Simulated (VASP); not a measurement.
# The band structure of InSe, by element

InSe (space group R3m, No. 160), a = 4.000 Å and c = 24.950 Å. A TB-mBJ calculation by VASP (4 × 4 × 4 k-points). The size of the dots shows how much of each state lies on each element, as shares of the weight projected on atoms.

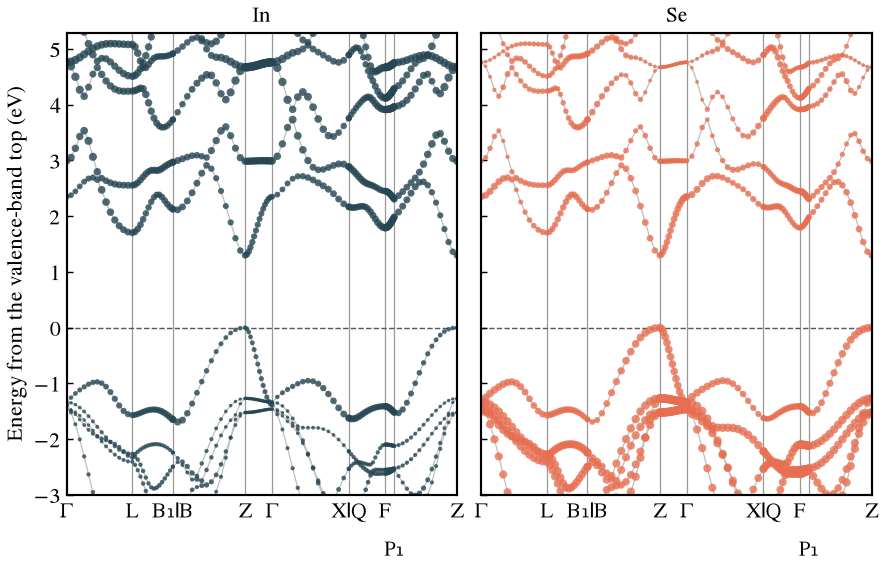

At the valence-band top, at Z, 75 % of the weight lies on Se and 25 % on In. At the conduction-band bottom, at Z, 51 % of the weight lies on In and 49 % on Se. Both band edges lie at Z on this path. The smallest gap on the path, 1.30 eV, is a vertical one to within 0.01 eV. No spin–orbit coupling is included, which for In changes the bands noticeably.

Measured cost: 10 min on 8 MPI ranks of AMD EPYC 7R43 (Zen 3), shared host (VASP, SCF and bands, TB-mBJ, InSe, 4 atoms, k-mesh 4×4×4, cutoff 400 eV).
